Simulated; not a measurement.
## Nudged elastic band of CH$_{6}$InN

- system: CH$_{6}$InN
- method: RKS PBE0-D4/def2-SVP

Figures and captions count atoms from 1; the log counts them from 0 in places.

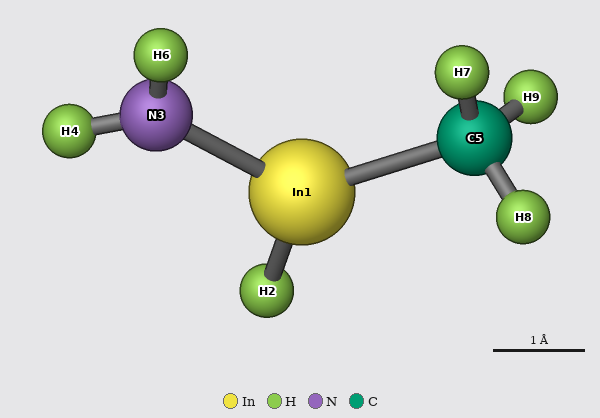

Figure 1. The input geometry (ball-and-stick view, seen at an oblique angle; atoms are numbered from 1 in the order of the input). Sticks mark near contacts.

## Input
```yaml
crystal:
  periodic: [false, false, false]
  atoms:
    - {symbol: In, position_ang: [-0.408499, -0.687193, -0.271967]}
    - {symbol: H, position_ang: [-1.134157, -2.182437, -0.703402]}
    - {symbol: N, position_ang: [-1.131732, 0.903419, -1.273520]}
    - {symbol: H, position_ang: [-1.855689, 0.856608, -1.970708]}
    - {symbol: C, position_ang: [1.132369, -0.240854, 1.150349]}
    - {symbol: H, position_ang: [-0.817313, 1.850116, -1.140719]}
    - {symbol: H, position_ang: [1.352312, 0.827002, 1.149743]}
    - {symbol: H, position_ang: [0.818970, -0.536685, 2.153076]}
    - {symbol: H, position_ang: [2.043639, -0.789978, 0.907147]}
basis:
  gaussian: {orbitals: def2-SVP}
hamiltonian: {xc: pbe0, dispersion: d4}
neb:
  images: 5
  climbing: true
  max_iterations: 40
  initial_path: idpp
  final_atoms:
    - {symbol: In, position_ang: [-0.103483, 0.816174, -0.023365]}
    - {symbol: H, position_ang: [-1.148952, -1.831642, -1.334101]}
    - {symbol: N, position_ang: [-1.397104, 1.413674, -1.271662]}
    - {symbol: H, position_ang: [-1.442306, -1.181565, -1.570137]}
    - {symbol: C, position_ang: [1.223517, -0.266232, 1.210421]}
    - {symbol: H, position_ang: [-1.493672, 2.430598, -1.274161]}
    - {symbol: H, position_ang: [2.228742, 0.147781, 1.131918]}
    - {symbol: H, position_ang: [0.893586, -0.221661, 2.248186]}
    - {symbol: H, position_ang: [1.239570, -1.307125, 0.882900]}
```

Launched with:
```bash
dft run in.yaml --threads 4 --pin off --events-out ev --progress --plain --max-ram 9574MiB
```

## What the program printed
```
Functional definition: PBE0
  name "PBE0"
  cite "Adamo & Barone, J. Chem. Phys. 110, 6158 (1999) doi:10.1063/1.478522"
  cite "Perdew, Burke & Ernzerhof, Phys. Rev. Lett. 77, 3865 (1996) doi:10.1103/PhysRevLett.77.3865"
  parent pbe
  parameter a = 0.25
  parameter kappa = 0.804
  parameter beta = 0.06672455060314922
  exchange = (1 - a)*pbe_x(kappa = kappa, mu = beta*pi^2/3) + a*exact_x
  correlation = pbe_c(beta = beta)
1017 factors; integrals over basis functions are off by at most 3.8e-4 eV
mean field evaluation 1: about -7782.1348 eV, gradient 6.9e1 eV
mean field evaluation 2: about -7751.6033 eV, gradient 1.2e2 eV
mean field evaluation 4: about -7792.8556 eV, gradient 8.6e0 eV
mean field evaluation 8: about -7793.0765 eV, gradient 3.0e-2 eV
mean field -7793.07645427 eV, -286.3902773574 hartree, gradient 7.9e-5 eV, S^2 0.000000; 0 other end points of the search recorded, 0 dependent functions left out
the calculation of the forces begins
reference -7793.07648897 eV, -286.3902786328 hartree; 20, 20 occupied and 64, 64 virtual orbitals, 1017 factors
1019 factors; integrals over basis functions are off by at most 5.6e-4 eV
mean field evaluation 16: about -7775.7509 eV, gradient 7.7e1 eV
mean field evaluation 32: about -7790.5011 eV, gradient 2.4e-5 eV
mean field -7790.50105180 eV, -286.2956330624 hartree, gradient 2.4e-5 eV, S^2 0.000000; 0 other end points of the search recorded, 0 dependent functions left out
[... from here on the field's lines of each further geometry are left out, up to the last ...]
WARN: NEB end point (image 0): max|allowed force component| = 3.112e-1 eV/Å (the criterion of neb.relax_end_points is 1.000e-2). That is over neb.f_tol: it is no minimum, so the barrier can be far off. Relax it first
WARN: NEB end point (image 6): max|allowed force component| = 4.310e-1 eV/Å (the criterion of neb.relax_end_points is 1.000e-2). That is over neb.f_tol: it is no minimum, so the barrier can be far off. Relax it first
NEB iter   1: max|band force component| = 3.768e0 eV/Å  barrier→ = 5.8303 eV  barrier← = 3.2614 eV  Δτ_max = 0.2000 Å  (186 SCF iters)
NEB iter   2: max|band force component| = 2.962e0 eV/Å  barrier→ = 4.7543 eV  barrier← = 2.1854 eV  Δτ_max = 0.2000 Å  (153 SCF iters)
NEB iter   3: max|band force component| = 7.611e0 eV/Å  barrier→ = 3.8372 eV  barrier← = 1.2683 eV  Δτ_max = 0.0980 Å  (148 SCF iters)
NEB iter   4: max|band force component| = 3.125e0 eV/Å  barrier→ = 3.7397 eV  barrier← = 1.1708 eV  Δτ_max = 0.1000 Å  (145 SCF iters)
NEB iter   5: max|band force component| = 2.126e0 eV/Å  barrier→ = 3.5723 eV  barrier← = 1.0034 eV  Δτ_max = 0.1991 Å  (144 SCF iters)
NEB iter   6: max|band force component| = 1.105e0 eV/Å  barrier→ = 3.0466 eV  barrier← = 0.4777 eV  Δτ_max = 0.1983 Å  (144 SCF iters)
NEB iter   7: max|band force component| = 3.670e0 eV/Å  barrier→ = 3.1554 eV  barrier← = 0.5865 eV  Δτ_max = 0.1011 Å  (145 SCF iters)
NEB iter   8: max|band force component| = 8.369e-1 eV/Å  barrier→ = 2.9221 eV  barrier← = 0.3532 eV  Δτ_max = 0.0993 Å  (143 SCF iters)
NEB iter   9: max|band force component| = 7.639e-1 eV/Å  barrier→ = 2.8020 eV  barrier← = 0.2331 eV  CI = image 4  Δτ_max = 0.2000 Å  (144 SCF iters)
NEB iter  10: max|band force component| = 6.521e-1 eV/Å  barrier→ = 3.0717 eV  barrier← = 0.5028 eV  CI = image 4  Δτ_max = 0.0988 Å  (142 SCF iters)
NEB iter  11: max|band force component| = 9.453e-1 eV/Å  barrier→ = 3.0896 eV  barrier← = 0.5207 eV  CI = image 4  Δτ_max = 0.0491 Å  (143 SCF iters)
NEB iter  12: max|band force component| = 3.262e-1 eV/Å  barrier→ = 3.0738 eV  barrier← = 0.5049 eV  CI = image 4  Δτ_max = 0.0473 Å  (137 SCF iters)
NEB iter  13: max|band force component| = 2.197e-1 eV/Å  barrier→ = 3.0689 eV  barrier← = 0.5000 eV  CI = image 4  Δτ_max = 0.0760 Å  (141 SCF iters)
NEB iter  14: max|band force component| = 3.214e-1 eV/Å  barrier→ = 3.0684 eV  barrier← = 0.4995 eV  CI = image 4  Δτ_max = 0.0380 Å  (139 SCF iters)
NEB iter  15: max|band force component| = 7.730e-2 eV/Å  barrier→ = 3.0680 eV  barrier← = 0.4991 eV  CI = image 4  Δτ_max = 0.0147 Å  (127 SCF iters)
NEB iter  16: max|band force component| = 5.736e-2 eV/Å  barrier→ = 3.0679 eV  barrier← = 0.4990 eV  CI = image 4  Δτ_max = 0.0039 Å  (110 SCF iters)
the calculation of the forces begins
reference -7790.49875314 eV, -286.2955485882 hartree; 20, 20 occupied and 64, 64 virtual orbitals, 1019 factors
these checks for a lower state are left out or cut short: stability, starts, cluster_reference, orbital_swaps, neighbouring_geometries, increment
1019 factors; integrals over basis functions are off by at most 9.8e-4 eV
mean field -7790.02566071 eV, -286.2781627622 hartree, gradient 1.1e-6 eV, S^2 0.000000; 0 other end points of the search recorded, 0 dependent functions left out
the calculation of the forces begins
reference -7790.02569406 eV, -286.2781639878 hartree; 20, 20 occupied and 64, 64 virtual orbitals, 1019 factors
NEB iter  17: max|band force component| = 1.562e-2 eV/Å  barrier→ = 3.0679 eV  barrier← = 0.4990 eV  CI = image 4  CI's point: of a kind that is not told: the force calls were inconclusive, a negative curvature could not be distinguished from the path's own, the only one lies far off the path, or fixed occupations may fill a level only in part  Δτ_max = 0.0000 Å  (956 SCF iters)
```

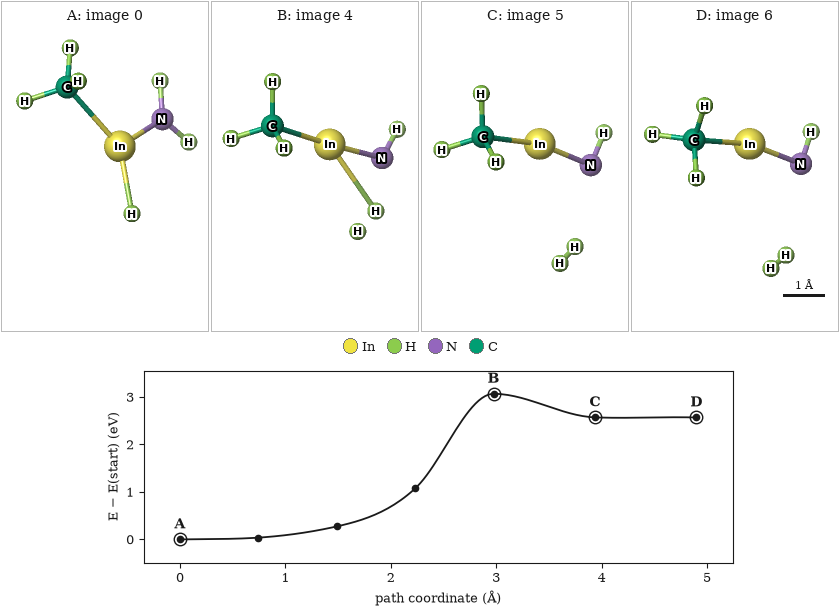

Figure 2. Images of the last band (counted from 0; ball-and-stick, seen at a tilt) above the energy along the path; the line is a cubic interpolation that uses the forces. The highest image is number 4, 3.068 eV above the start and 0.499 eV above the end (the climbing image); the end lies 2.569 eV above the start. The path is 4.90 Å long. The band converged in 17 iterations. The end points carry forces over 0.1 eV/Å, so they aren't fully relaxed minima and the barriers are approximate.

```
Total energy: -7790.12028244 eV, -286.2816400466 hartree
Atom 0 at    -0.144811     0.333575    -0.085138 Å, force     0.002835     0.004484     0.001652 eV/Å
Atom 1 at    -1.262821    -1.167666    -1.317017 Å, force    -0.001196    -0.000500    -0.000320 eV/Å
Atom 2 at    -1.512349     1.103801    -1.251965 Å, force    -0.005322    -0.004070    -0.006187 eV/Å
Atom 3 at    -1.608357    -0.302184    -1.527891 Å, force     0.002163     0.004540     0.003135 eV/Å
Atom 4 at     1.370920    -0.418303     1.216003 Å, force     0.002583     0.005808    -0.000043 eV/Å
Atom 5 at    -1.736305     2.100512    -1.340940 Å, force     0.002615    -0.003034     0.002473 eV/Å
Atom 6 at     2.063021     0.390612     1.489428 Å, force    -0.002839    -0.003002    -0.000082 eV/Å
Atom 7 at     0.906942    -0.828492     2.123471 Å, force    -0.001108    -0.001937     0.000801 eV/Å
Atom 8 at     1.923660    -1.211856     0.694049 Å, force     0.000268    -0.002290    -0.001430 eV/Å
Dipole moment:     0.586642     0.140064     0.559187 e Å
```

## The last band as extended XYZ (Å, eV, eV/Å)
```
9
Properties=species:S:1:pos:R:3:forces:R:3 image=0 energy=-7793.18813
In   -0.4085   -0.6872   -0.2720   -0.0096  -0.0791   0.0052
H    -1.1342   -2.1824   -0.7034   -0.0364  -0.0938  -0.0181
N    -1.1317    0.9034   -1.2735    0.0666  -0.1636   0.0948
H    -1.8557    0.8566   -1.9707   -0.2345   0.0037  -0.2291
C     1.1324   -0.2409    1.1503   -0.1052  -0.0482  -0.0945
H    -0.8173    1.8501   -1.1407    0.0932   0.3112   0.0332
H     1.3523    0.8270    1.1497    0.0614   0.3013  -0.0004
H     0.8190   -0.5367    2.1531   -0.0889  -0.0803   0.2786
H     2.0436   -0.7900    0.9071    0.2534  -0.1511  -0.0697
9
Properties=species:S:1:pos:R:3:forces:R:3 image=1 energy=-7793.15069
In   -0.3262   -0.5087   -0.2889   -0.0182  -0.0529  -0.0140
H    -0.9791   -2.0230   -0.8164    0.0026  -0.0714   0.0097
N    -1.2933    0.9749   -1.2643    0.0152  -0.0105   0.0115
H    -2.0140    0.7263   -1.9327   -0.0075   0.0605  -0.0080
C     1.2412   -0.2917    1.1790   -0.0165   0.0082  -0.0158
H    -1.1747    1.9794   -1.2205    0.0673  -0.0058   0.0613
H     1.7293    0.6922    1.1832   -0.0482   0.0280  -0.0423
H     0.8197   -0.4824    2.1781   -0.0070   0.0202  -0.0086
H     1.9969   -1.0670    0.9826    0.0122   0.0238   0.0062
9
Properties=species:S:1:pos:R:3:forces:R:3 image=2 energy=-7792.91461
In   -0.2485   -0.2652   -0.2284   -0.0534  -0.1831  -0.0514
H    -0.9705   -1.7118   -0.8707    0.0906  -0.2644   0.0920
N    -1.4054    1.0128   -1.2738    0.0268  -0.0032   0.0243
H    -2.0266    0.4540   -1.8488   -0.1442   0.2456  -0.1268
C     1.3446   -0.3202    1.2182   -0.0228   0.0161  -0.0266
H    -1.5450    2.0035   -1.4213    0.1377   0.0480   0.1183
H     1.9616    0.5789    1.3427   -0.0874   0.0698  -0.0698
H     0.9071   -0.5963    2.1900    0.0018   0.0381  -0.0041
H     1.9825   -1.1558    0.8922    0.0509   0.0331   0.0438
9
Properties=species:S:1:pos:R:3:forces:R:3 image=3 energy=-7792.11412
In   -0.1780    0.0035   -0.1550   -0.1232  -1.0199  -0.1657
H    -1.0803   -1.3291   -1.0443    0.6799  -0.3672   0.6089
N    -1.4680    1.0320   -1.2641    0.1080  -0.1058   0.1004
H    -1.8359    0.1470   -1.6537   -0.6452   1.6002  -0.4960
C     1.3912   -0.3629    1.2335    0.0521   0.0484   0.0263
H    -1.7748    1.9677   -1.5022   -0.1900  -0.2767  -0.1971
H     2.0812    0.4610    1.4463   -0.0146   0.0796  -0.0011
H     0.9280   -0.7186    2.1654    0.0455   0.0246   0.0248
H     1.9365   -1.2006    0.7740    0.0875   0.0169   0.0994
9
Properties=species:S:1:pos:R:3:forces:R:3 image=4 energy=-7790.12025
In   -0.1448    0.3336   -0.0851    0.0028   0.0045   0.0017
H    -1.2628   -1.1677   -1.3170   -0.0012  -0.0005  -0.0003
N    -1.5123    1.1038   -1.2520   -0.0053  -0.0041  -0.0062
H    -1.6084   -0.3022   -1.5279    0.0022   0.0045   0.0031
C     1.3709   -0.4183    1.2160    0.0026   0.0058   0.0000
H    -1.7363    2.1005   -1.3409    0.0026  -0.0030   0.0025
H     2.0630    0.3906    1.4894   -0.0028  -0.0030  -0.0001
H     0.9069   -0.8285    2.1235   -0.0011  -0.0019   0.0008
H     1.9237   -1.2119    0.6940    0.0003  -0.0023  -0.0014
9
Properties=species:S:1:pos:R:3:forces:R:3 image=5 energy=-7790.61697
In   -0.1401    0.7073    0.0305    0.0022   0.0494   0.0137
H    -1.1906   -1.5917   -1.5213   -0.0040  -0.0504  -0.0156
N    -1.5110    1.3080   -1.1601    0.0026   0.0317   0.0099
H    -1.4826   -0.8909   -1.6474    0.0099  -0.0745  -0.0075
C     1.3074   -0.3341    1.1975   -0.0064   0.0094  -0.0029
H    -1.6739    2.3212   -1.1011    0.0190   0.0316   0.0253
H     2.0350    0.3944    1.5829    0.0036  -0.0055   0.0024
H     0.8212   -0.8416    2.0421   -0.0103   0.0024  -0.0085
H     1.8345   -1.0726    0.5768   -0.0166   0.0059  -0.0170
9
Properties=species:S:1:pos:R:3:forces:R:3 image=6 energy=-7790.61922
In   -0.2058    0.7846    0.1394    0.0972   0.0081   0.1093
H    -0.8842   -1.6389   -1.7283    0.2414  -0.4193   0.0728
N    -1.5432    1.4683   -1.0149   -0.1614  -0.1485  -0.2435
H    -1.2536   -0.9941   -1.8390   -0.2394   0.4310  -0.0657
C     1.2265   -0.3627    1.1820   -0.0584   0.0194  -0.0479
H    -1.7680    2.4442   -0.8138   -0.0843   0.2706   0.0304
H     2.1723    0.1767    1.2330    0.2615   0.1617   0.0030
H     0.8759   -0.5752    2.1918   -0.1088  -0.0573   0.2829
H     1.3801   -1.3030    0.6497    0.0522  -0.2658  -0.1413
```

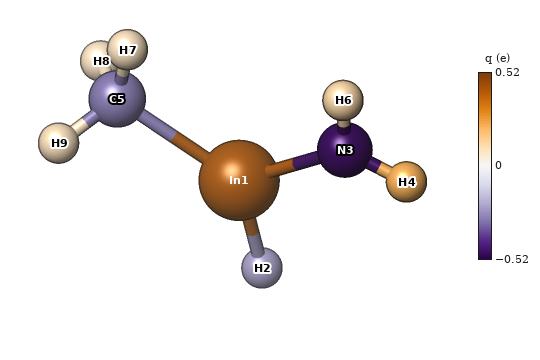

Figure 3. Mulliken charges, as the colour of each atom (ball-and-stick view, seen at a tilt; atoms are numbered from 1 in the order of the input). By element: In +0.45, H −0.26 to +0.23, N −0.49 and C −0.31 e.

## Key numbers

```csv
quantity,value
outcome,converged
"highest image above the start",3.068 eV
"highest image above the end",0.499 eV
dipole moment (one image of the band),3.95 D
hardware,"4 threads of Arm Neoverse V1, 23 GiB of memory available, shared host"
wall time,2.1 min (CPU time 7.3 min)
peak memory,0.42 GiB
```
